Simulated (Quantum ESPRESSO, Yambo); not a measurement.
# A GW chain in Yambo: AlAs (F-43m), part 3 of 3

How does a plane-wave GW calculation on AlAs (F-43m) run from the first input to the gap?

Quantum ESPRESSO 7.5 and Yambo 5.3.0; PBE and many-body steps on it, plane waves. Known limits of the many-body steps: not at the basis limit; no spin-orbit coupling; coarse k mesh.

So far. Step 3 (Bands along the symmetry lines): The gap is 1.438 eV, as in the run before at this level. Step 4 (Empty states on the mesh, 4×4×4 mesh, 202 bands): On this mesh the gap is 1.438 eV.

## 6. Screening and self-energy, 4×4×4 mesh, 202 bands, screening to 210.9 eV

Now the one-shot GW correction: screening in the RPA, then the self-energy of the levels asked for.

This step: G0W0 on PBE, plane waves, norm-conserving pseudopotentials.

File gw1.in:

```
HF_and_locXC
gw0
dyson
ppa
em1d
rim_cut
RandQpts= 1000000
RandGvec= 1 RL
EXXRLvcs= 100 Ry
VXCRLvcs= 400 Ry
Chimod= "HARTREE"
% BndsRnXp
 1 | 202 |
%
NGsBlkXp= 15.5 Ry
% LongDrXp
 1 | 1 | 1 |
%
% GbndRnge
 1 | 202 |
%
DysSolver= "n"
ExtendOut
PPAPntXp= 27.21138 eV
% QPkrange
 1 | 8 | 11 | 17 |
%
```

The run is started by

```
$ OMP_NUM_THREADS=1 mpirun -n 4 yambo -F gw1.in -J gw1 -C gw1 > gw1.log
```

What it wrote:

```text
 Yambo, version 5.3.0

 [02] CORE Variables Setup
 =========================

  [... cell, symmetries and grids as in the set-up ...]

  [02.05] Energies & Occupations
  ==============================

  [X] === General ===
  [X] Electronic Temperature                        :  0.000000  0.000000 [eV K]
  [X] Bosonic    Temperature                        :  0.000000  0.000000 [eV K]
  [X] Finite Temperature mode                       : no
  [X] El. density                                   :  0.57332E+24 [cm-3]
  [X] Fermi Level                                   :  6.999082 [eV]

  [X] === Gaps and Widths ===
  [X] Conduction Band Min                           :  1.438227 [eV]
  [X] Valence Band Max                              :  0.000000 [eV]
  [X] Filled Bands                                  :  13
  [X] Empty Bands                                   :   14  202
  [X] Direct Gap                                    :  2.050208 [eV]
  [X] Direct Gap localized at k                     :  1
  [X] Indirect Gap                                  :  1.438227 [eV]
  [X] Indirect Gap between kpts                     :   1   7
  [X] Last valence band width                       :  2.822586 [eV]
  [X] 1st conduction band width                     :  2.893526 [eV]

 [03] Transferred momenta grid and indexing
 ==========================================

 IBZ Q-points                                      :   8
 BZ  Q-points                                      :   64

 K/Q-points units:
 rlu = crystal or reduced units; cc = cartesian coordinates; iku = interal k-units

 Q [1]          [rlu]:  0.000000  0.000000  0.000000
 Q [2]          [rlu]:  0.81056E-17  0.81056E-17  0.25000
 Q [3]          [rlu]: -0.16211E-16 -0.16211E-16 -0.50000
 Q [4]          [rlu]: -0.97223E-17  0.25000      0.25000
 Q [5]          [rlu]:  0.15221E-16  0.25000      0.50000
 Q [6]          [rlu]: -0.71722E-16  0.25000     -0.25000
 Q [7]          [rlu]:  0.19445E-16 -0.50000     -0.50000
 Q [8]          [rlu]:  0.250000 -0.500000 -0.250000

 [04] Coloumb potential Random Integration (RIM)
 ===============================================

  [04.01] RIM initialization
  ==========================

  * Diagonal components only detected *

  8 x (sBL volume)        :  0.101316 [a.u.]
  sBZ random points       :  1000000
  Points outside the sBZ  :   7968281
  RL volume               :  0.810531 [a.u.]
  Integrated volume       :  0.813757 [a.u.]

  [04.02] RIM integrals
  =====================

  Gamma point sphere radius             :  0.084562 [a.u.]
  Points outside the sphere             :   800476
  [Int_sBZ(q=0) 1/q^2]*(Vol_sBZ)^(-1/3) =:  7.776341
                                 should be <:  7.795600

  Summary of Coulomb integrals for non-metallic bands |Q|[au] RIM/Bare

  Q [1] 0.100000E-4 0.997530 * Q [2] 0.254334 1.068862
  Q [4] 0.293679 1.067204 * Q [6] 0.415325 1.029264
  Q [5] 0.487012 1.022872 * Q [3] 0.508667 1.020326
  Q [7] 0.587358 1.017560 * Q [8] 0.656687 1.014592

 [05] Dipoles
 ============

  [05.01] Setup: observables and procedures
  =========================================

 [06] Dynamic Dielectric Matrix (PPA)
 ====================================

 [WR./gw1//ndb.pp]---------------------------------------------------------------
  Brillouin Zone Q/K grids (IBZ/BZ)                :    8   64    8   64
  RL vectors                                       :   6183 [WF]
  Coulomb cutoff potential                         : none
  Electronic Temperature                           :  0.000000 [K]
  Bosonic    Temperature                           :  0.000000 [K]
  PPA    diel. fun.  energies                      : Perdew, Burke & Ernzerhof(X)+Perdew, Burke & Ernzerhof(C)
  wavefunctions                                    : Perdew, Burke & Ernzerhof(X)+Perdew, Burke & Ernzerhof(C)
  Global Gauge                                     : length
  X matrix size                                    :   339
  X band range                                     :    1  202
  X e/h energy range                               : -1.000000 -1.000000 [eV]
  X Time ordering                                  : R
  X Hxc Kernel                                     : HARTREE
  X Drude frequency                                :  0.000000  0.000000
  X poles                                          :  100.0000 [o/o]
  RL vectors in the sum                            :   6183
  [r,Vnl] included                                 : yes
  Field direction                                  :  0.577350E-5  0.577350E-5  0.577350E-5
  BZ energy Double Grid                            : no
  BZ energy DbGd points                            : 0
  BZ Q point size factor                           : -1.000000
  X Optical Averaged directions                    : none

 [07] Local Exchange-Correlation + Non-Local Fock
 ================================================

 [VXC] Plane waves :   41151
 [EXS] Plane waves :   5161

 QP @ state[ 1 ] K range:   1   8
 QP @ state[ 1 ] b range:  11  17

 [xc] Functional : Perdew, Burke & Ernzerhof(X)+Perdew, Burke & Ernzerhof(C)
 [xc] LIBXC used to calculate xc functional
  PP Number of Atomic Species                      :  2
  NLCC RL compoments                               :   41151
  PP Number of Atomic Species                      :  2
  NLCC RL compoments                               :   41151

 [xc] E_xc :  -24.76065 [Ha]
      E_xc :  -49.52129 [Ry]

  Local XC kind (lXC) : Perdew, Burke & Ernzerhof(X)+Perdew, Burke & Ernzerhof(C)
  Non-Local XC kind (nlXC) : Hartree-Fock

  Corrections @ K [1] :  [eV]
 <11|nlXC|11> = -14.93174  0.91276E-17 <11|lXC|11> = -13.05898 -0.56645E-15
 <12|nlXC|12> = -14.93165 -0.12965E-16 <12|lXC|12> = -13.05898 -0.37763E-15
 <13|nlXC|13> = -14.93166 -0.45910E-18 <13|lXC|13> = -13.05898  0.000000
 <14|nlXC|14> = -7.748134 -0.22877E-17 <14|lXC|14> = -11.86046  0.000000
 <15|nlXC|15> = -5.132665  0.26536E-17 <15|lXC|15> = -9.566489  0.000000
 <16|nlXC|16> = -5.132194  0.98959E-18 <16|lXC|16> = -9.566488  0.28323E-15
 <17|nlXC|17> = -5.132619 -0.14451E-17 <17|lXC|17> = -9.566488 -0.23602E-16

  Corrections @ K [2] :  [eV]
 <11|nlXC|11> = -14.51209  0.45221E-18 <11|lXC|11> = -11.47540 -0.47204E-16
 <12|nlXC|12> = -14.69180 -0.54290E-17 <12|lXC|12> = -12.66632 -0.18882E-15
 <13|nlXC|13> = -14.69142  0.68968E-17 <13|lXC|13> = -12.66632  0.47204E-16
[...]
Corrections @ K [3] :  [eV]
[...]
Corrections @ K [4] :  [eV]
[...]
Corrections @ K [5] :  [eV]
[...]
[... 2 further k-points ...]
  Corrections @ K [8] :  [eV]
[...]
<13|nlXC|13> = -13.47096  0.22749E-17 <13|lXC|13> = -10.72528  0.000000
 <14|nlXC|14> = -5.723560 -0.19714E-17 <14|lXC|14> = -9.908976 -0.47204E-16
 <15|nlXC|15> = -6.311075 -0.36469E-17 <15|lXC|15> = -11.30003 -0.23602E-16
 <16|nlXC|16> = -4.566867  0.28132E-18 <16|lXC|16> = -9.571628 -0.32453E-16
 <17|nlXC|17> = -4.560676 -0.21479E-17 <17|lXC|17> = -9.158549  0.47204E-16

  [07.01] Hartree-Fock occupations report
  =======================================

  [Hartree-Fock] === General ===
  [Hartree-Fock] Electronic Temperature             :  0.000000  0.000000 [eV K]
  [Hartree-Fock] Bosonic    Temperature             :  0.000000  0.000000 [eV K]
  [Hartree-Fock] Finite Temperature mode            : no
  [Hartree-Fock] El. density                        :  0.57332E+24 [cm-3]
  [Hartree-Fock] Fermi Level                        :  6.999082 [eV]

  [Hartree-Fock] === Gaps and Widths ===
  [Hartree-Fock] Conduction Band Min                :  5.059101 [eV]
  [Hartree-Fock] Valence Band Max                   : -1.872677 [eV]
  [Hartree-Fock] Filled Bands                       :  13
  [Hartree-Fock] Empty Bands                        :   14  202
  [Hartree-Fock] Direct Gap                         :  8.035214 [eV]
  [Hartree-Fock] Direct Gap localized at k          :  1
  [Hartree-Fock] Indirect Gap                       :  6.931778 [eV]
  [Hartree-Fock] Indirect Gap between kpts          :   1   7
  [Hartree-Fock] Last valence band width            :  3.695593 [eV]
  [Hartree-Fock] 1st conduction band width          :  3.458067 [eV]

 [08] Dyson equation: Newton solver
 ==================================

  [08.01] G0W0 (W PPA)
  ====================

  [  GW  ] Bands range     :    1  202
  [GW/PPA] G damping       :  0.100000 [eV]

  QP @ state[ 1 ] K range:   1   8
  QP @ state[ 1 ] b range:  11  17

   Sc/G bands                                       :    1  202
   Sc/G damping                                     :  0.100000 ev
   Sc bands terminator                              : no
   Sx RL components                                 :   5161

   QP @ state[ 1 ] K range                          :   1   8
   QP @ state[ 1 ] b range                          :  11  17
   GF energies kind                                 : Perdew, Burke & Ernzerhof(X)+Perdew, Burke & Ernzerhof(C)
   GF WF`s kind                                     : Perdew, Burke & Ernzerhof(X)+Perdew, Burke & Ernzerhof(C)
   Xs energies kind                                 : Perdew, Burke & Ernzerhof(X)+Perdew, Burke & Ernzerhof(C)
   Xs WF`s kind                                     : Perdew, Burke & Ernzerhof(X)+Perdew, Burke & Ernzerhof(C)

 [11] Game Over & Game summary
```

This step gave:

| Property | Result |
| --- | --- |
| G0W0 gap on the mesh | 2.033 eV |
| starting gap on the mesh | 1.438 eV |
| k of the valence top | 0, 0, 0 |
| k of the conduction bottom | 0, -0.5, -0.5 |
| least direct G0W0 gap on the computed points | 2.842 eV |
| Z at the valence top | 0.7873 |
| Z at the conduction bottom | 0.8043 |

The gap on the mesh goes from 1.44 eV to 2.03 eV, a correction of +0.59 eV.

Limits: finite bands, cutoff and mesh; no spin-orbit coupling; coarse k mesh. v1 is the top filled band, c1 the lowest empty one. The levels before and after the correction (eV, zero at the valence-band top of each column):

```csv
,conduction bottom,valence top
Kohn-Sham,1.44,0.00
G0W0,2.03,0.00
```

```csv
,level,energy (eV)
Kohn-Sham,Γ v3-v1,0.000
Kohn-Sham,Γ c1,2.050
Kohn-Sham,Γ c2-c4,4.292
Kohn-Sham,(0 -0.5 -0.5) v3,-5.426
Kohn-Sham,(0 -0.5 -0.5) v2-v1,-2.173
Kohn-Sham,(0 -0.5 -0.5) c1,1.438
Kohn-Sham,(0 -0.5 -0.5) c2,2.301
Kohn-Sham,(0 -0.5 -0.5) c3-c4,10.325
G0W0,Γ v3-v1,0.000
G0W0,Γ c1,2.842
G0W0,Γ c2-c4,5.033
G0W0,(0 -0.5 -0.5) v3,-5.662
G0W0,(0 -0.5 -0.5) v2-v1,-2.343
G0W0,(0 -0.5 -0.5) c1,2.033
G0W0,(0 -0.5 -0.5) c2,3.014
G0W0,(0 -0.5 -0.5) c3-c4,11.051
```

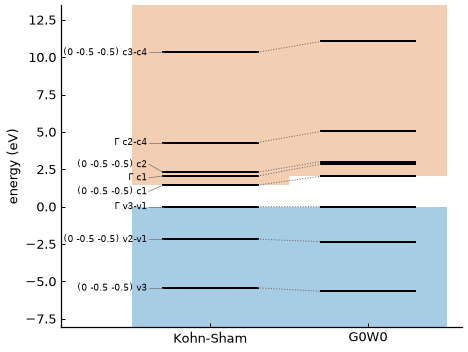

Levels before and after the correction. Shaded: valence and conduction bands.

## 7. Where the time went

Times are wall times on the hardware named with each run, good to a factor of about two.

| step | time | memory (GiB) |
| --- | --- | --- |
| ground state | 6.8 s | 0.29 |
| bands along the symmetry lines | 5.7 s | 0.25 |
| empty states on the mesh | 18 s | 0.56 |

## 8. What came out

```json
{
 "PBE gap": "1.44 eV, indirect",
 "G0W0 gap on the mesh": "2.03 eV",
 "GW settings": "4×4×4 mesh, 202 bands, screening to 210.9 eV, Godby-Needs plasmon pole",
 "known limits": "not at the basis limit; no spin-orbit coupling; coarse k mesh"
}
```

**Reading.** G0W0 moves the gap on the mesh from 1.44 eV to 2.03 eV (+0.59 eV), with Z of 0.79 and 0.80 at the edges. The dearest step here is «screening and self-energy». Against experiment, by G0W0@PBE: the direct gap of 2.84 eV lies −0.18 eV from the measured 3.018 eV (direct, 300 K, quoted 2023). An exciton line or allowed optical edge lies below the quasiparticle gap by the binding energy; a forbidden edge can push the onset above it. The calculation has static nuclei and no excitons; a measured gap holds zero-point and thermal motion, which mostly lowers it. Bands and cutoff are finite, so the gap is not at the basis limit. The miss can reach some tenths of an eV and take either sign; the mesh is an error of its own. The 4×4×4 mesh is coarse for this cell, which bears on the long-range parts of exchange and screening. The many-body steps are scalar-relativistic: spin-orbit coupling is not in them.

[Paths, hosts, dates, memory and timing lines, banners, echoed tables and standing remarks are left out of the program output.]

[Logs are printed without paths, hosts, clocks, repeated set-up lines and the standing remarks that a program may print on its own settings, such as how far it seeks lower states.]

[Runs of the session that timed out or met a known fault of the program may be left out.]

[Hosts, paths, dates, database ids (printed as entryN), source tags and the programs' standing remarks are cut or masked in the printed files.]
